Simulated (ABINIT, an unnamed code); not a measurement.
## SiC (Moissanite 3C): elastic constants by linear response

How stiff is SiC (Moissanite 3C), and how do its ions respond?

Program: ABINIT 10.8.3. Level of theory: DFT LDA, scalar-relativistic, plane waves, PseudoDojo norm-conserving pseudopotentials. Results are calculated unless marked as measured.

Experimental background.

For SiC, 3C polytype (zincblende) (single crystals from silicon oxide and carbon black reaction at 2800 K, annealed in air), “On melting of silicon carbide under pressure” (2012, arxiv:1210.3244) quotes earlier work: lattice constant a (a of cubic 3C-SiC starting crystals) 4.357 Å [Starting-material characterisation; no method, uncertainty or temperature given].

“Infrared properties of SiC particles” (1999, arxiv:astro-ph/9903031) quotes from earlier work for SiC, 3C (beta, cubic zinc blende) (literature average; scatter up to 0.2): ε∞ (high-frequency dielectric constant) 6.49 [average of published experimental values; polytype label garbled in the row, 3C inferred …].

“Non-Destructive Mechanical Characterization of Sic Fibers by Raman Spectroscopy” (2007, arxiv:cond-mat/0701342) reports for SiC, beta-SiC (3C, zinc blende), by micro-Raman backscattering, 514.5 nm (near-stoichiometric polycrystalline SiC fibers (Hi-S, SA, Sylramic; C/Si below 1.1), cross sections, 300 K): Raman mode (TO at Gamma (degenerate TO1/TO2), approximate peak position) about 796 cm⁻¹ [polymer-derived SiC fibers with excess carbon and stacking disorder; satellite line near …].

“Optical properties of silicon carbide for astrophysical applications I. New laboratory infrared reflectance spectra and optical constants” (2008, arxiv:0803.1210) reports for SiC, 3C (zinc blende), by FTIR reflectance, classical dispersion analysis (high-purity CVD 3C-SiC wafer, 292 K): infrared mode (TO at Gamma) about 797.5 cm⁻¹ [TO position from reflectance band and dispersion fit; imperfect surface polish].

**1. The starting structure**

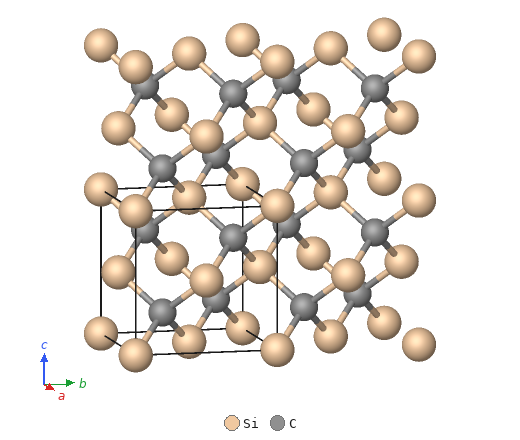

Start, viewed slightly off an axis; silicon light orange, carbon grey. 1×2×2 cells are drawn. This picture shows the conventional cell, with its axes. Bonds to atoms that aren't drawn are left out. Some periodic images of atoms are drawn too.

**2. Relaxing the cell and atoms**

The harmonic expansion starts where the forces on the atoms vanish, and stress shifts the frequencies, so cell and atoms are relaxed with tight thresholds.

The starting cell comes from a relaxation made beforehand in the unnamed code (LDA, PseudoDojo NC).

relax.abi reads:

```
# relaxation
ionmov 2
optcell 2
dilatmx 1.08
ntime 40
tolmxf 1.0d-05
tolvrs 1.0d-14
prtwf 0
prtden 0
chksymtnons 0

# basis, mesh and filling
ecut 37.0
ecutsm 0.5
ngkpt 10 10 10
nshiftk 1
shiftk 0.0 0.0 0.0
istwfk *1
occopt 1
nband 4
nstep 100
diemac 9.0
prtebands 0
prtgsr 0

# cell and atoms
acell 3*1.0 Angstrom
rprim 
    0.0 2.162856994 2.162856994
    2.162856994 0.0 2.162856994
    2.162856994 2.162856994 0.0
ntypat 2
znucl 14 6
natom 2
typat 1 2
xred 
    0.0 0.0 0.0
    0.25 0.25 0.25
pp_dirpath "./pseudo"
pseudos "Si.upf, C.upf"
```

Launch:

```
OMP_NUM_THREADS=1 mpirun -n 8 abinit relax.abi > relax.log
```

Numbers of over 12 decimals in the logs are rounded to 6 here.

relax.abo, the main output file:

```text
[banners, grids, parts of the stress and lines that vanish by symmetry left out]
- input  file    -> relax.abi
- output file    -> relax.abo
- root for input  files -> relaxi
[...]
Symmetries : space group F-4 3 m (#216); Bravais cF (face-center cubic)
[...]
mpw =        1868          nfft =       46656          nkpt =          47
[...]
== DATASET  1 ==================================================================
[...]
cutoff_energies: {ecut:  37.0, pawecutdg:  -1.0, }
[...]
ETOT  1  -10.222166603789    -1.022E+01 1.450E-01 5.287E+02
 ETOT  2  -10.274128579354    -5.196E-02 1.663E-05 2.401E+02
 ETOT  3  -10.316561039878    -4.243E-02 6.685E-04 6.147E-01
 ETOT  4  -10.316659320799    -9.828E-05 1.367E-06 9.660E-03
 ETOT  5  -10.316660435943    -1.115E-06 2.030E-08 1.161E-04
[...]
At SCF step   11       vres2   =  6.20E-16 < tolvrs=  1.00E-14 =>converged.
[...]
sigma(1 1)=  3.03888723E-07  sigma(3 2)=  0.00000000E+00
  sigma(2 2)=  3.03888723E-07  sigma(3 1)=  0.00000000E+00
  sigma(3 3)=  3.03888723E-07  sigma(2 1)=  0.00000000E+00
[...]
convergence: {deltae: -1.421E-14, res2:  6.205E-16, residm:  1.168E-19, diffor: null, }
etotal    :  -1.03166605E+01
[...]
ETOT  1  -10.316660451111    -1.032E+01 1.808E-11 8.868E-06
[...]
ETOT  5  -10.316660452531     2.114E-13 1.668E-16 4.851E-13
 ETOT  6  -10.316660452531    -1.137E-13 1.315E-18 2.715E-15
 At SCF step    6       vres2   =  2.71E-15 < tolvrs=  1.00E-14 =>converged.
[...]
sigma(1 1)=  9.29050484E-08  sigma(3 2)=  0.00000000E+00
  sigma(2 2)=  9.29050484E-08  sigma(3 1)=  0.00000000E+00
  sigma(3 3)=  9.29050484E-08  sigma(2 1)=  0.00000000E+00
[...]
convergence: {deltae: -1.137E-13, res2:  2.715E-15, residm:  1.315E-18, diffor: null, }
etotal    :  -1.03166605E+01
[...]
At Broyd/MD step   2, gradients are converged :
[...]
sigma(1 1)=  9.29050484E-08  sigma(3 2)=  0.00000000E+00
  sigma(2 2)=  9.29050484E-08  sigma(3 1)=  0.00000000E+00
  sigma(3 3)=  9.29050484E-08  sigma(2 1)=  0.00000000E+00
[...]
- sigma(1 1)=  2.73336089E-03  sigma(3 2)=  0.00000000E+00
- sigma(2 2)=  2.73336089E-03  sigma(3 1)=  0.00000000E+00
- sigma(3 3)=  2.73336089E-03  sigma(2 1)=  0.00000000E+00
[...]
fcart     -0.0000000000E+00 -0.0000000000E+00 -0.0000000000E+00
           strten      9.2905048392E-08  9.2905048391E-08  9.2905048393E-08
================================================================================

[key lines of the parts left out:]
pressure_GPa:  -2.7334E-03
Total energy (etotal) [Ha]= -1.03166604525307E+01
```

The job ended after 4 s (8 MPI ranks of Arm Neoverse V2, shared host).

Little changed from the start: no atom moved by 0.005 Å and no cell edge by 0.1 %.

This step gave:

```
volume per atom : 10.12 Å³
pressure        : -0.002733 GPa
```

**3. Self-consistent run for the response**

First-order wavefunctions inherit every error of the ground state, hence the very tight tolvrs. ecutsm smooths the kinetic energy at the cutoff, which the strain response needs since the basis changes with the cell.

gs.abi reads:

```
# ground state
tolvrs 1.0d-16
prtden 1
prtwf 1

# basis, mesh and filling
ecut 37.0
ecutsm 0.5
ngkpt 12 12 12
nshiftk 1
shiftk 0.0 0.0 0.0
istwfk *1
occopt 1
nband 4
nstep 100
diemac 9.0
prtebands 0
prtgsr 0

# cell and atoms
acell 3*1.0 Angstrom
rprim 
    0.0 2.162837277 2.162837277
    2.162837277 0.0 2.162837277
    2.162837277 2.162837277 0.0
ntypat 2
znucl 14 6
natom 2
typat 1 2
xred 
    0.0 0.0 0.0
    0.25 0.25 0.25
pp_dirpath "./pseudo"
pseudos "Si.upf, C.upf"
```

Launch:

```
OMP_NUM_THREADS=1 mpirun -n 8 abinit gs.abi > gs.log
```

gs.abo, the main output file:

```text
[banners, grids, parts of the stress and lines that vanish by symmetry left out]
- input  file    -> gs.abi
- output file    -> gs.abo
- root for input  files -> gsi
[...]
Symmetries : space group F-4 3 m (#216); Bravais cF (face-center cubic)
[...]
mpw =        1484          nfft =       32768          nkpt =          72
[...]
== DATASET  1 ==================================================================
[...]
cutoff_energies: {ecut:  37.0, pawecutdg:  -1.0, }
[...]
ETOT  1  -10.220758589188    -1.022E+01 2.228E-01 3.635E+02
 ETOT  2  -10.276531061793    -5.577E-02 3.927E-05 1.590E+02
 ETOT  3  -10.316539575106    -4.001E-02 6.468E-04 5.476E-01
 ETOT  4  -10.316664712477    -1.251E-04 1.430E-06 6.276E-03
 ETOT  5  -10.316665714622    -1.002E-06 1.693E-08 1.445E-04
[...]
ETOT 11  -10.316665744837     1.208E-13 6.865E-20 3.330E-16
 ETOT 12  -10.316665744837    -1.066E-14 1.479E-21 5.623E-18
 At SCF step   12       vres2   =  5.62E-18 < tolvrs=  1.00E-16 =>converged.
[...]
sigma(1 1)=  1.04995262E-07  sigma(3 2)=  0.00000000E+00
  sigma(2 2)=  1.04995262E-07  sigma(3 1)=  0.00000000E+00
  sigma(3 3)=  1.04995262E-07  sigma(2 1)=  0.00000000E+00
[...]
convergence: {deltae: -1.066E-14, res2:  5.623E-18, residm:  1.479E-21, diffor: null, }
etotal    :  -1.03166657E+01
[...]
sigma(1 1)=  1.04995262E-07  sigma(3 2)=  0.00000000E+00
  sigma(2 2)=  1.04995262E-07  sigma(3 1)=  0.00000000E+00
  sigma(3 3)=  1.04995262E-07  sigma(2 1)=  0.00000000E+00
[...]
- sigma(1 1)=  3.08906726E-03  sigma(3 2)=  0.00000000E+00
- sigma(2 2)=  3.08906726E-03  sigma(3 1)=  0.00000000E+00
- sigma(3 3)=  3.08906726E-03  sigma(2 1)=  0.00000000E+00
[...]
fcart     -0.0000000000E+00 -0.0000000000E+00 -0.0000000000E+00
           strten      1.0499526215E-07  1.0499526214E-07  1.0499526215E-07
================================================================================

[key lines of the parts left out:]
pressure_GPa:  -3.0891E-03
```

Run time: 2.9 s. Hardware: 8 MPI ranks.

This step gave:

```
pressure : -0.003089 GPa
```

The cell stands at -0.0031 GPa, close enough for phonons.

**4. Empty bands**

Empty bands on the ground state's density check that the gap assumed so far is there in this cell.

gap.abi reads:

```
# empty bands on the ground state's density
iscf -2
getden_filepath "gso_DEN"
tolwfr 1.0d-12
nbdbuf 2
prtwf 0

# basis, mesh and filling
ecut 37.0
ecutsm 0.5
ngkpt 12 12 12
nshiftk 1
shiftk 0.0 0.0 0.0
istwfk *1
occopt 1
nband 8
nstep 100
diemac 9.0
prtebands 0
prtgsr 0

# cell and atoms
acell 3*1.0 Angstrom
rprim 
    0.0 2.162837277 2.162837277
    2.162837277 0.0 2.162837277
    2.162837277 2.162837277 0.0
ntypat 2
znucl 14 6
natom 2
typat 1 2
xred 
    0.0 0.0 0.0
    0.25 0.25 0.25
pp_dirpath "./pseudo"
pseudos "Si.upf, C.upf"
```

Launch:

```
OMP_NUM_THREADS=1 mpirun -n 8 abinit gap.abi > gap.log
```

gap.abo, the main output file:

```text
[banners, grids, parts of the stress and lines that vanish by symmetry left out]
- input  file    -> gap.abi
- output file    -> gap.abo
- root for input  files -> gapi
[...]
Symmetries : space group F-4 3 m (#216); Bravais cF (face-center cubic)
[...]
mpw =        1484          nfft =       32768          nkpt =          72
[...]
== DATASET  1 ==================================================================
[...]
cutoff_energies: {ecut:  37.0, pawecutdg:  -1.0, }
[...]
-outvars: echo values of variables after computation
            acell      1.8897261259E+00  1.8897261259E+00  1.8897261259E+00 Bohr
================================================================================
```

It took 2.6 s on 8 MPI ranks; 20 s of CPU time.

Read from the output:

```yaml
gap_on_the_k_mesh: 1.311 eV
```

In this cell the gap on the mesh is 1.3 eV, indirect (smallest direct 4.6 eV), so fixed occupations hold.

**5. Zone-centre response**

The derivative of the wavefunctions by k comes first, since the response to a field is built on it; then the field and the displacements that symmetry doesn't supply are solved at q = 0. Strain perturbations add the elastic and piezoelectric tensors.

It reads the wavefunctions written in step 3.

dfpt_gamma.abi reads:

```
ndtset 2

# common to the responses
getwfk_filepath "gso_WFK"
kptopt 2
nqpt 1
qpt 0.0 0.0 0.0
asr 0
chneut 0

# d/dk
rfelfd1 2
rfdir1 1 1 1
iscf1 -3
tolwfr1 1.0d-20

# displacements, field, strain
rfphon2 1
rfatpol2 1 2
rfdir2 1 1 1
rfelfd2 3
getddk2 1
rfstrs2 3
tolvrs2 1.0d-10
prtwf2 0

# basis, mesh and filling
ecut 37.0
ecutsm 0.5
ngkpt 12 12 12
nshiftk 1
shiftk 0.0 0.0 0.0
istwfk *1
occopt 1
nband 4
nstep 100
diemac 9.0
prtebands 0
prtgsr 0

# cell and atoms
acell 3*1.0 Angstrom
rprim 
    0.0 2.162837277 2.162837277
    2.162837277 0.0 2.162837277
    2.162837277 2.162837277 0.0
ntypat 2
znucl 14 6
natom 2
typat 1 2
xred 
    0.0 0.0 0.0
    0.25 0.25 0.25
pp_dirpath "./pseudo"
pseudos "Si.upf, C.upf"
```

Launch:

```
OMP_NUM_THREADS=1 mpirun -n 8 abinit dfpt_gamma.abi > dfpt_gamma.log
```

dfpt_gamma.abo, the main output file:

```text
[banners, grids, parts of the stress and lines that vanish by symmetry left out]
- input  file    -> dfpt_gamma.abi
- output file    -> dfpt_gamma.abo
- root for input  files -> dfpt_gammai
[...]
DATASET    1 : space group F-4 3 m (#216); Bravais cF (face-center cubic)
[...]
nfft =       32768          nkpt =         868
[...]
DATASET    2 : space group F-4 3 m (#216); Bravais cF (face-center cubic)
[...]
nfft =       32768          nkpt =         868
[...]
== DATASET  1 ==================================================================
[...]
cutoff_energies: {ecut:  37.0, pawecutdg:  -1.0, }
[...]
-  6.00000   4.00000  180309                  znucl, zion, pspdat
[...]
Perturbation : derivative vs k along direction   1
[...]
-ETOT  1  -14.003751755753     -1.400E+01 4.218E+01 0.000E+00
 ETOT  2  -14.048557708427     -4.481E-02 2.064E+00 0.000E+00
 ETOT  3  -14.048865164576     -3.075E-04 5.414E-04 0.000E+00
 ETOT  4  -14.048867945803     -2.781E-06 4.837E-06 0.000E+00
 ETOT  5  -14.048867974404     -2.860E-08 4.257E-09 0.000E+00
[...]
At SCF step   12   max residual=  9.98E-21 < tolwfr=  1.00E-20 =>converged.
[...]
Perturbation : derivative vs k along direction   2
[...]
-ETOT  1  -14.003761745147     -1.400E+01 4.218E+01 0.000E+00
[...]
At SCF step   12   max residual=  9.95E-21 < tolwfr=  1.00E-20 =>converged.
[...]
Perturbation : derivative vs k along direction   3
[...]
-ETOT  1  -14.003751752039     -1.400E+01 4.218E+01 0.000E+00
[...]
At SCF step   12   max residual=  9.98E-21 < tolwfr=  1.00E-20 =>converged.
[...]
1        1       1.9233274755   -0.0000000000
     1        2       0.9616637377   -0.0000000000
     1        3       0.9616637377    0.0000000000
     2        1       0.9616637377   -0.0000000000
     2        2       1.9233274755   -0.0000000000
     2        3       0.9616637378    0.0000000000
     3        1       0.9616637377    0.0000000000
     3        2       0.9616637378    0.0000000000
     3        3       1.9233274755    0.0000000000
[...]
== DATASET  2 ==================================================================
[...]
cutoff_energies: {ecut:  37.0, pawecutdg:  -1.0, }
[...]
Perturbation : displacement of atom   1   along direction   1
[...]
-ETOT  1   6.888031     -4.532E+01 4.270E-01 2.755E+02
[...]
At SCF step    8       vres2   =  6.35E-11 < tolvrs=  1.00E-10 =>converged.
[...]
Perturbation : displacement of atom   2   along direction   1
[...]
-ETOT  1   8.843838     -5.685E+02 1.619E+00 4.749E+03
[...]
At SCF step    9       vres2   =  5.65E-11 < tolvrs=  1.00E-10 =>converged.
[...]
Perturbation : homogeneous electric field along direction   1
[...]
-ETOT  1  -110.64428314750     -1.106E+02 5.204E+00 7.573E+03
[...]
At SCF step    9       vres2   =  3.87E-11 < tolvrs=  1.00E-10 =>converged.
[...]
-ETOT  1   2.305098     -8.155E+00 1.790E+02 1.103E+03
[...]
At SCF step    9       vres2   =  1.74E-11 < tolvrs=  1.00E-10 =>converged.
[...]
-ETOT  1   2.304991     -8.155E+00 1.790E+02 1.103E+03
[...]
-ETOT  1   2.304813     -8.155E+00 1.790E+02 1.103E+03
[...]
-ETOT  1   1.849448     -6.008E+00 6.422E+01 1.955E+03
[...]
-ETOT  1   1.849449     -6.008E+00 6.422E+01 1.955E+03
[...]
At SCF step    9       vres2   =  6.78E-13 < tolvrs=  1.00E-10 =>converged.
[...]
-ETOT  1   1.849465     -6.008E+00 6.422E+01 1.955E+03
[...]
ETOT  8   1.318929     -3.625E-12 8.702E-14 5.646E-10
 ETOT  9   1.318929     -3.091E-13 3.080E-15 6.248E-13
 At SCF step    9       vres2   =  6.25E-13 < tolvrs=  1.00E-10 =>converged.
[...]
Dielectric tensor, in cartesian coordinates,
[...]
1    4   1    4         6.8796733219        -0.0000000000
   1    4   2    4        -0.0000000000        -0.0000000000
   1    4   3    4        -0.0000000000        -0.0000000000
   2    4   1    4        -0.0000000000        -0.0000000000
   2    4   2    4         6.8796733219        -0.0000000000
   2    4   3    4        -0.0000000000        -0.0000000000
   3    4   1    4        -0.0000000000        -0.0000000000
   3    4   2    4        -0.0000000000        -0.0000000000
   3    4   3    4         6.8796733219        -0.0000000000
  Effective charges, in cartesian coordinates,
[...]
1    1   1    4         2.7218318806         0.0000000000
   2    1   1    4         0.0000000000         0.0000000000
   3    1   1    4        -0.0000000000         0.0000000000
   1    2   1    4        -2.7233588245         0.0000000000
   2    2   1    4        -0.0000000000         0.0000000000
[...]
Effective charges, in cartesian coordinates,
[...]
Rigid-atom elastic tensor , in cartesian coordinates,
[...]
Rigid-atom proper piezoelectric tensor, in cartesian coordinates,
[...]
2    4   2    6        -0.0158220810         0.0000000000
   2    4   3    6         0.0000000000         0.0000000000
   3    4   1    5         0.0000000000         0.0000000000
   3    4   2    5         0.0000000000         0.0000000000
   3    4   3    5        -0.0000000000         0.0000000000
   3    4   1    6         0.0000000000         0.0000000000
   3    4   2    6         0.0000000000         0.0000000000
   3    4   3    6        -0.0158220809         0.0000000000
  Phonon wavevector (reduced coordinates) :  0.00000  0.00000  0.00000
 Phonon energies in Hartree :
[...]
Phonon frequencies in cm-1    :
-  4.396431E-01  4.396432E-01  4.396435E-01  7.979960E+02  7.979960E+02
-  7.979960E+02
  Phonon at Gamma, with non-analyticity in the
[...]
Phonon energies in Hartree :
[...]
Phonon frequencies in cm-1    :
-  4.396431E-01  4.396432E-01  4.550202E-01  7.979960E+02  7.979960E+02
-  9.738070E+02
  Phonon at Gamma, with non-analyticity in the
[...]
Phonon energies in Hartree :
[...]
Phonon frequencies in cm-1    :
-  4.396431E-01  4.396435E-01  4.550199E-01  7.979960E+02  7.979960E+02
-  9.738070E+02
  Phonon at Gamma, with non-analyticity in the
[...]
Phonon energies in Hartree :
[...]
Phonon frequencies in cm-1    :
-  4.396432E-01  4.396435E-01  4.550198E-01  7.979960E+02  7.979960E+02
-  9.738070E+02
[...]
fcart2     0.0000000000E+00  0.0000000000E+00  0.0000000000E+00
           strten2     0.0000000000E+00  0.0000000000E+00  0.0000000000E+00
================================================================================
```

The job ended after 82 s (8 MPI ranks; 11 min of CPU time).

Read from the output:

```yaml
miss_of_the_charge_sum_rule: 0.001527 e
largest_acoustic_frequency_at_the_zone_centre_before_the_sum_rule: 0.44 cm⁻¹
highest_optical_zone_centre_mode_no_lo_to_term: 798 cm⁻¹
lowest_optical_zone_centre_mode: 798 cm⁻¹
mean_high_frequency_dielectric_constant: 6.880
largest_born_charge_in_size_third_of_the_trace: 2.723 e
```

Born charge (rows field, columns displacement), before the sum rule (e), principal values of the symmetric part by kind of site:

| atom | atoms with these values | low | middle | high | mean |
| --- | --- | --- | --- | --- | --- |
| Si1 | 1 | 2.72 | 2.72 | 2.72 | 2.72 |
| C2 | 1 | -2.72 | -2.72 | -2.72 | -2.72 |

In full for C2:

```
-2.72  0.00  0.00
 0.00 -2.72  0.00
 0.00  0.00 -2.72
```

High-frequency dielectric tensor:

```
6.88 0.00 0.00
0.00 6.88 0.00
0.00 0.00 6.88
```

The acoustic modes at Γ come out as far as 0.4 cm⁻¹ from zero, where they should vanish, a small numerical error; the Born charges miss their sum rule by 0.0015 e, which is good.

(Part 1 of 3 ends here.)

[Host names and launcher messages were left out of these logs when they were recorded.]

[Logs are printed without paths, hosts, clocks, repeated set-up lines and the standing remarks that a program may print on its own settings, such as how far it seeks lower states.]

[Hosts, paths, dates, database ids (printed as entryN), source tags and the programs' standing remarks are cut or masked in the printed files.]
